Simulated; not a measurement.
# MgH2 (P4_2/mnm): V_Mg-V_H, q = +1, part 2 of 2

One charge state (+1) of a complex in MgH2 (P4_2/mnm), run in a cell of 72 host atoms with 1 Mg and 1 H taken out.

Plane-wave PAW DFT, PBEsol; relaxation and single points of a defect supercell at fixed charge in a uniform background.

So far: The structure; Geometry, PBEsol.

### 2. Geometry, PBEsol (continued)

Level of this step: plane-wave PAW DFT, PBEsol; relaxation of all atoms of a defect supercell at fixed charge in a uniform background.

Relaxation path (22 of 36):

```csv
step,energy less that of the first step (eV),largest force component (eV/Å)
1,0.0000,1.3672
3,-0.7266,0.1711
4,-0.8243,0.2230
6,-1.1316,0.4035
8,-1.8085,0.5467
9,-2.1477,0.5147
11,-2.2785,0.2137
13,-2.3129,0.1016
14,-2.3128,0.1515
16,-2.3128,0.1516
18,-2.3276,0.0793
19,-2.3311,0.1143
21,-2.3429,0.2041
23,-2.3625,0.0928
24,-2.3518,0.2977
26,-2.3756,0.0928
28,-2.3875,0.9389
29,-2.4218,0.1890
31,-2.4366,0.2622
33,-2.4467,0.0405
34,-2.4471,0.0240
36,-2.4475,0.0081
```

Relaxation steps 10, 14, 16, 24, 35 were tried and not accepted.

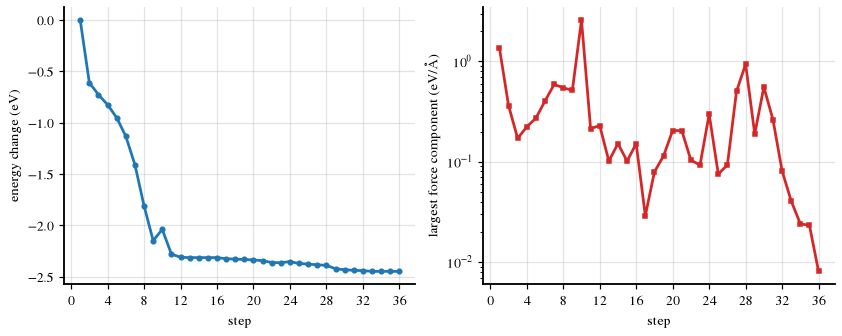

Energy and largest force along the relaxation.

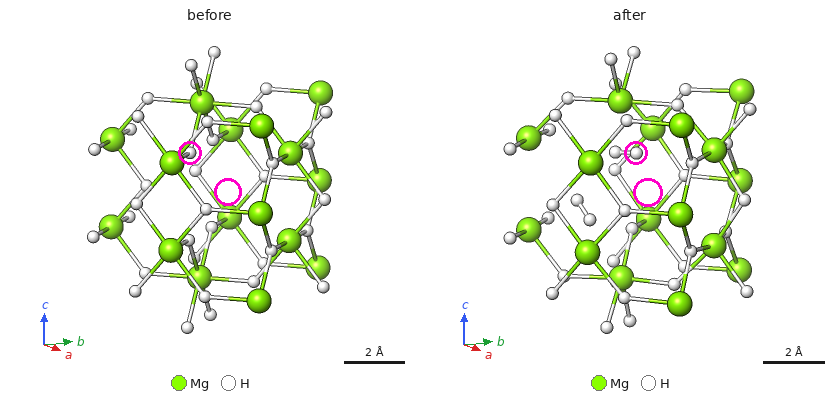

Before and after: the atoms that start within 5 Å of the centre. H54, which moves most, is ringed if it is among them. A ring with no atom in it marks the empty centre.

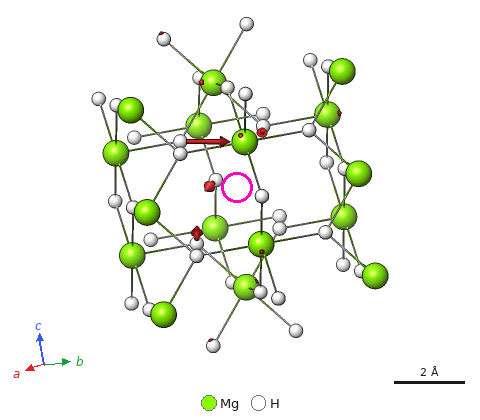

Displacements in the relaxation from the typed sites near the centre, scaled, the mean shift taken out; the longest in the cell stands for 2.36 Å. A ring marks the centre wherever it is empty.

The atoms that moved most (Å, from the sites as typed, ahead of the random displacement, the mean shift of all atoms taken out):

```csv
atom,dx,dy,dz,length
H54,-1.506,1.770,-0.421,2.362
H48,-0.704,-0.322,0.645,1.008
H15,0.923,-0.003,-0.298,0.970
H34,-0.402,-0.430,-0.471,0.754
Mg56,0.222,-0.159,0.065,0.281
Mg31,-0.153,0.145,-0.014,0.211
Mg67,0.121,0.028,0.118,0.171
Mg61,0.113,0.068,-0.089,0.159
```

The largest force component ends at 0.0081 eV/Å, within the tolerance of 0.02 eV/Å. The energy fell by 2.45 eV, counted from the randomly displaced start.

The atoms nearest to the centre after the run:

```csv
atom,distance (Å)
H54,1.712
H48,2.131
H28,2.158
H34,2.226
H15,2.356
Mg67,2.819
Mg61,2.823
Mg62,3.099
H65,3.147
H33,3.156
H70,3.156
```

Among the atoms that came to bonding distance: H34–H54 0.79 Å (from 2.48); H15–H48 0.85 Å (from 2.74).

### 3. Single point on the relaxed structure

Defect states can disperse in a cell of this size, so the energy is taken again at a 2×2×2 shifted mesh, on the relaxed structure. This run also reports how far each state near the gap is spread, and the spin density at the nuclei.

The sampling is now a 2×2×2 shifted mesh.

qp1_M2.point/input.yaml

```yaml
crystal:
  checkpoint: "../qp1_M2.relax.run"
  host: checkpoint
total_charge: 1
basis:
  ecutwfc: 420
  xc_grid: 2
hamiltonian:
  xc: pbesol
kpoints:
  mp_grid: { grid: [2, 2, 2], shift: [0.5, 0.5, 0.5] }
magnetization:
  spin_polarized: true
  initial_magnetization: 2
  spin_locking: { lock_magnetization: hard }
scf:
  occupations: { method: fermi_dirac, width: 0.01 }
  max_iter: 60
output:
  forces: true
  eigenvalues: true
  charged_corrections:
    epsilon: [4.16, 4.16, 4.21]
    static_epsilon: [11.89, 11.89, 8.5]
    defect_position: [0.576114, 0.576114, 0.666667]
  eigenstates: { localisation: true }
  populations: true
  efg: {}
checkpoint:
  read: "../qp1_M2.relax.run"
  write: "../qp1_M2.point.run"
  compress: false
  write_wavefunctions: false
  write_every: 100000
```

Launch:

```console
$ dft run input.yaml --threads 4 --pin off --max-ram 7536MiB --backend cpu --events-out ev --progress --plain --runs-dir out
```

Numbers of over 12 decimals in the logs are rounded to 6 here.

The program printed:

```text
[...]
crystal.checkpoint: the structure is that of <dir>, a `relax` run, at its step 36: its result, under pbesol at a charge of 1 e; 70 atoms read, 0 with a starting moment; crystal.structure_sha256 for this input is
[...]
Crystal: 70 atoms, lattice volume = 723.489 Å³
Basis set: ecut = 420 eV, 14111 PW (Γ), exchange–correlation on 120×120×128 points (8 copies of the dense FFT grid, shifted against one another)
Bands: 209, of which v1, the nominal top of the filled ones, is band 138 counted from 1 (137 counted from 0)
Symmetry: 1 space group operations
[...]
k-points: 4 of 8 (time reversal used)
[...]
Stability of the state it starts from, as read at its close in the collinear treatment: not read negative (Ritz values of 1 − χ₀K, real part plus size of imaginary part, from 1.0 to 1.2, by its mixing steps under no symmetry); [...]
Starting moments: Σ|m| = 2 μB on 70 of 70 sites; this step starts from the density that it was given
[...]
iter 1 solved again at ethr=3.14e-7 eV; its pass at ethr=3.10e-3 eV (dr2=8.66e-4 eV) is discarded
[...]
SCF iter   6: F=-44724.597051 eV  HF=-44724.597051 eV  |F-HF|=1.43e-9  |Δ(HF+E_count)|=   1.55e-8  Δρ=2.41e-7 (↑2.37e-7 ↓2.41e-7)  dr2=1.80e-9  dr2_m=1.07e-10  M=2.000 μB ∫|m|=2.039 μB  ethr=6.64e-12  ⟨swp⟩=3.1  Hψ=3471  notcnv=0
SCF 1 converged in 6 iterations: F = -44724.597051 eV  dr2 = 1.80e-9
[...]
SCF converged after 6 iterations
[...]
Magnetization: 2.0000 μB (139.0000 up, 137.0000 down)
Absolute magnetization: 2.0382 μB (∫|ρ↑−ρ↓|, with the PAW one-centre terms)
[...]
Per-site moments (μB) at R_I (Å): [(0.00195316, 0.794164), (0.00172082, 0.788510), (0.013141, 0.792719), [... 67 left out ...]
Free energy (F): -44724.597051 eV
[...]
Internal energy: -44724.597051 eV  (E = F + TS)
E sigma→0 (E₀):  -44724.597051 eV
Fermi energy:    4.471096 (↑ 4.709802, ↓ 3.251679) eV
[...]
--- Forces (eV/Å), atoms counted from 1 ---
  atom   1  Mg     0.00153859    -0.00731621    -0.00095565
  atom   2  Mg     0.00114114     0.00176415    -0.01004937
  [... 12 atoms left out ...]
  atom  15  H     -0.01809557    -0.00853087    -0.00927897
  [... 12 atoms left out ...]
  atom  28  H      0.00758317     0.00104112     0.00411514
  [... 4 atoms left out ...]
  atom  33  H     -0.00325512    -0.00002095    -0.00115254
  atom  34  H      0.01201358     0.00114205    -0.00289009
  [... 13 atoms left out ...]
  atom  48  H     -0.00005471     0.00845644     0.00611689
  [... 5 atoms left out ...]
  atom  54  H     -0.00393657    -0.00066510    -0.00539289
  [... 6 atoms left out ...]
  atom  61  Mg    -0.01202250    -0.00596253    -0.00699127
  atom  62  Mg     0.00697435    -0.00376245     0.00869985
  [... 2 atoms left out ...]
  atom  65  H      0.00012228     0.01224372    -0.00882862
  [... 1 atom left out ...]
  atom  67  Mg     0.00872223     0.01437639    -0.00670324
  [... 3 atoms left out ...]
  max |Σ_I F_I| component: 1.24e-5 eV/Å
--- PAW observables at the nuclei: V_zz in 10²¹ V/m², potentials from the cell's mean, atoms counted from 1 ---
  [... 28 lines on atoms farther from the defect left out ...]
  atom  15  H  V_zz =    +1.757571   η = 0.1011   by run symmetry: allowed
            electrostatic potential = -36.276654 V   contact ρ = 2.713729 e/Å³   contact ρ_s (e/Å³): all electrons +0.070232, valence +0.070215
  [... 24 lines on atoms farther from the defect left out ...]
  atom  28  H  V_zz =    +0.724133   η = 0.3601   by run symmetry: allowed
[...]
atom  33  H  V_zz =    -0.552409   η = 0.6414   by run symmetry: allowed
[...]
atom  34  H  V_zz =    +2.423665   η = 0.0776   by run symmetry: allowed
[...]
atom  48  H  V_zz =    +1.819340   η = 0.0692   by run symmetry: allowed
[...]
atom  54  H  V_zz =    +2.454821   η = 0.0434   by run symmetry: allowed
[...]
atom  61  Mg V_zz =    +1.758400   η = 0.0286   by run symmetry: allowed
[...]
atom  62  Mg V_zz =    +1.781512   η = 0.8088   by run symmetry: allowed
[...]
atom  65  H  V_zz =    -0.548844   η = 0.6762   by run symmetry: allowed
[...]
atom  67  Mg V_zz =    +1.623352   η = 0.0874   by run symmetry: allowed
[...]
F Makov-Payne    = n/a  (the rows are of the electrons' constant alone; dft place-levels tells what screens the charge)
[...]
--- Band table (eV; the first three rows and the last of 8) ---
[...]
[... further k-points left out ...]
--- Löwdin populations: 70 sites ---
  site symbol       q [e]    m [muB]
     0     Mg      8.5649     0.0080
     1     Mg      8.5568     0.0078
  [... 12 atoms left out ...]
    14      H      1.1341     0.1375
  [... 12 atoms left out ...]
    27      H      1.6326     0.0038
  [... 4 atoms left out ...]
    32      H      1.6696    -0.0002
    33      H      1.0193     0.0407
  [... 13 atoms left out ...]
    47      H      1.1415     0.1639
  [... 5 atoms left out ...]
    53      H      1.0341     0.0298
  [... 6 atoms left out ...]
    60     Mg      8.5907     0.0251
    61     Mg      8.6118     0.0506
  [... 2 atoms left out ...]
    64      H      1.6661     0.0075
  [... 1 atom left out ...]
    66     Mg      8.6012     0.0359
  [... 3 atoms left out ...]
  spilling = 0.008934 (of n_electrons = 276.000000)
```

Elapsed: 89 s, on 4 threads of Arm Neoverse V1, shared host; peak memory 3.1 GiB; 5.4 min of CPU time.

Reading the cycles: dr2 is the Hartree energy of the density residual (eV), the measure of convergence; HF is the Harris–Foulkes estimate of the energy, which meets the free energy F at convergence.

Under PBEsol at a 2×2×2 shifted mesh the largest force component on this structure is 0.02 eV/Å.

From eigenstates.tsv, first k-point; energies on the run's zero. The participation number counts the atoms that a state is spread over, of 70; bands count from 0.

```csv
spin,band,energy (eV),occupation,participation,largest share on,share
down,131,1.276,1.00,41.4,H29,0.05
down,132,1.327,1.00,28.6,H59,0.09
down,133,1.413,1.00,35.7,H22,0.06
down,134,1.449,1.00,32.4,H42,0.09
down,135,1.469,1.00,29.4,H4,0.07
down,136,1.782,1.00,15.9,H28,0.20
down,137,4.723,0.00,25.0,H48,0.11
down,138,5.138,0.00,24.7,Mg56,0.11
down,139,5.586,0.00,59.2,Mg61,0.05
down,140,5.681,0.00,40.9,Mg56,0.07
down,141,6.188,0.00,59.9,Mg13,0.03
up,133,1.391,1.00,34.0,H17,0.07
up,134,1.428,1.00,31.3,H42,0.10
up,135,1.450,1.00,29.4,H4,0.08
up,136,1.761,1.00,15.8,H28,0.20
up,137,3.998,1.00,18.7,H48,0.14
up,138,4.202,1.00,15.5,Mg56,0.17
up,139,5.198,0.00,27.3,Mg67,0.10
up,140,5.509,0.00,66.0,Mg61,0.03
up,141,5.851,0.00,41.5,H48,0.05
up,142,6.128,0.00,50.5,Mg56,0.04
up,143,6.263,0.00,43.3,H58,0.05
```

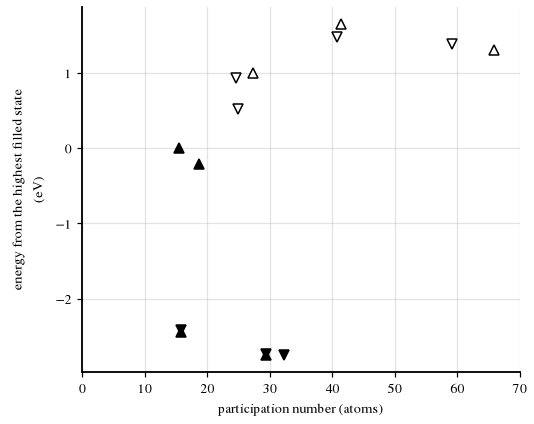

States next to the filling edge at the first k-point: energy against spread. Filled marks are occupied, open marks empty; triangles up and down are the spins.

Under PBEsol at the first k-point of a 2×2×2 shifted mesh, the highest filled state is spin up, spread over 16 of 70 atoms, and the lowest empty one, 0.52 eV above it, is spin down, spread over 25 of 70 atoms.

Valence electrons by atom (Löwdin), nearest atoms first, with the excess over far atoms of the same element, which can also hold differences between inequivalent host sites (the log counts sites from 0):

```csv
atom,distance from the centre (Å),electrons,excess
H54,1.71,1.034,-0.636
H48,2.13,1.141,-0.528
H28,2.16,1.633,-0.037
H34,2.23,1.019,-0.650
H15,2.36,1.134,-0.536
Mg67,2.82,8.601,0.036
Mg61,2.82,8.591,0.026
Mg62,3.10,8.612,0.047
```

The atoms' spheres hold 0.28 of the 2 μB, none over 0.03 μB.

Isotropic hyperfine couplings from the contact spin densities (Fermi contact term with core polarisation, no dipolar part), the largest:

```csv
atom,isotope,distance from the centre (Å),contact spin density (e/Å³),A (MHz)
H48,1H,2.13,0.154,51.0
Mg56,25Mg,3.22,1.92,-38.9
Mg49,25Mg,3.62,1.21,-24.5
H15,1H,2.36,0.0702,23.3
H34,1H,2.23,0.0558,18.5
H59,1H,3.18,0.0541,17.9
Mg43,25Mg,3.73,0.684,-13.9
H3,1H,4.10,0.0322,10.7
Mg7,25Mg,4.39,0.511,-10.4
Mg13,25Mg,4.43,0.468,-9.5
```

From the caveats of place-levels on the PBEsol run of this state at a 2×2×2 shifted mesh, each cut to its opening words:

- charge +1 (2 μB): it parts from the run at its places by a charge that spreads by about 1.9 Å along one vector (1.6 Å or more is wide), by the spins about the atoms, where the [...]
- charge +1 (2 μB): its displacements don't fall off away from the defect: farther atoms stand 0.067 Å off the host's places

### 4. Results

```
charge                                                                 : +1
total moment                                                           : 2.00 μB, locked in the input
energy over the lowest state of this charge, uncorrected               : 1.92 eV
energy gained in the first finished relaxation of this state as set up : 2.45 eV, from the randomly displaced start
largest displacement from the ideal sites                              : 2.36 Å
atoms nearest to the centre                                            : H 1.71, H 2.13, H 2.16, H 2.23, H 2.36, Mg 2.82, Mg 2.82 Å
correction by place-levels, image charge and alignment (PBEsol)        : -0.13 eV
highest filled state at the first k-point                              : spin up, spread over 16 of 70 atoms
lowest empty state at the first k-point                                : 0.52 eV above it, spin down, spread over 25 of 70 atoms
largest contact hyperfine coupling                                     : 51 MHz (1H, H48)
```

At charge +1 the cell relaxes by 2.45 eV from its start (a figure that depends in part on that start) in its first finished relaxation; after the last one (PBEsol) atoms stand up to 2.36 Å from the ideal sites; at the first k-point the highest filled state is spread over 16 of 70 atoms and the lowest empty one lies 0.52 eV above it. place-levels (PBEsol) holds charge +1 at 0 μB (lowest) and 2 μB (1.97 eV over the lowest), and puts (+1/0) at 2.85 eV (no change of the lowest state) above the valence top, with a gap of 3.47 eV. Another run of this charge, with another spin or start, lies 1.92 eV lower under PBEsol at a 2×2×2 shifted mesh, so this is not the ground state. The energy fell by 2.447 eV from the randomly displaced start; against the sites as typed, H54 ends farthest off, by 2.36 Å, once the mean shift is taken out. What this leaves open: the images are only 9.0 Å apart; PBEsol makes the gap too small and tends to spread out bound carriers.

[Logs are printed without paths, hosts, clocks, repeated set-up lines and the standing remarks that a program may print on its own settings, such as how far it seeks lower states.]

[Hosts, paths, dates, database ids (printed as entryN), source tags and the programs' standing remarks are cut or masked in the printed files.]

[A defect's name tells the site on which it was built; relaxed atoms can leave that site.]

[For some hosts the program warned that the k-mesh of the response run may be too coarse for force constants and the static dielectric constant; such warnings are not shown here.]
